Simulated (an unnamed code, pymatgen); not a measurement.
# Lattice constants of NaF: measured and computed

NaF, cubic, space group Fm3̄m (No. 225), with a = 4.639 Å, as measured (doi:10.1016/j.jssc.2012.03.004). The cell and the atoms were relaxed at zero pressure with eight functionals in the unnamed code.

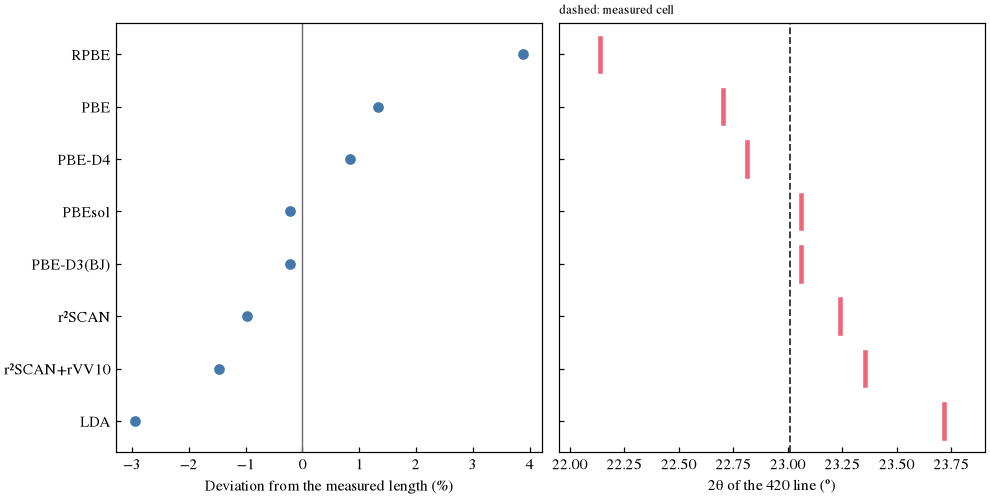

PBE-D3(BJ) and PBEsol come closest to the measured volume (−0.7 % and −0.6 %); LDA gives the smallest cell (−8.6 %) and RPBE the largest (+12.1 %). LDA, PBEsol and PBE follow in their usual order: LDA binds most strongly, PBE least. The dispersion correction in PBE-D3(BJ) makes the cell's volume 4.5 % smaller than with PBE alone. In a powder pattern that matters: with X-rays of 0.4138 Å the (420) line stands at 23.01° for the measured cell and between 22.14° and 23.72° for the computed ones, a smaller cell giving the larger angle. The computed cells leave out thermal expansion and zero-point motion, which usually make a real cell slightly larger; it was measured at 300 K.

| functional | a (Å) | volume (%) |
| --- | --- | --- |
| measured | 4.639 |  |
| LDA | 4.503 | −8.6 |
| r²SCAN+rVV10 | 4.571 | −4.3 |
| r²SCAN | 4.594 | −2.9 |
| PBE-D3(BJ) | 4.629 | −0.7 |
| PBEsol | 4.629 | −0.6 |
| PBE-D4 | 4.678 | +2.6 |
| PBE | 4.701 | +4.0 |
| RPBE | 4.819 | +12.1 |

Wall times of the underlying runs (NaF), on shared hosts:

| program | run | level | atoms | k-mesh | cutoff | hardware | wall time |
| --- | --- | --- | --- | --- | --- | --- | --- |
| pymatgen | X-ray powder pattern | – | – | – | – | 3 threads of Intel Xeon at 2.80GHz (Skylake/Cascade Lake) | 2.8 s |
| unnamed code | cell relaxation | PBE | 2 | 10×10×10 | 420 eV | 3 threads of Intel Xeon at 2.80GHz (Skylake/Cascade Lake) | 8.4 s |
| unnamed code | cell relaxation | LDA | 2 | 10×10×10 | 420 eV | 4 threads of Arm Neoverse V1 | 2.6 s |
| unnamed code | cell relaxation | PBEsol | 2 | 10×10×10 | 420 eV | 4 threads of Arm Neoverse V1 | 1.8 s |
| unnamed code | cell relaxation | PBE-D3(BJ) | 2 | 10×10×10 | 420 eV | 4 threads of Arm Neoverse V1 | 1.7 s |
| unnamed code | cell relaxation | PBE-D4 | 2 | 10×10×10 | 420 eV | 4 threads of Arm Neoverse V1 | 2.9 s |
| unnamed code | cell relaxation | RPBE | 2 | 10×10×10 | 420 eV | 4 threads of Arm Neoverse V1 | 3 s |
| unnamed code | cell relaxation | r2SCAN | 2 | 10×10×10 | 500 eV | 4 threads of Arm Neoverse V1 | 2.6 s |
| unnamed code | cell relaxation | r2SCAN+rVV10 | 2 | 10×10×10 | 500 eV | 4 threads of Arm Neoverse V1 | 5.6 s |
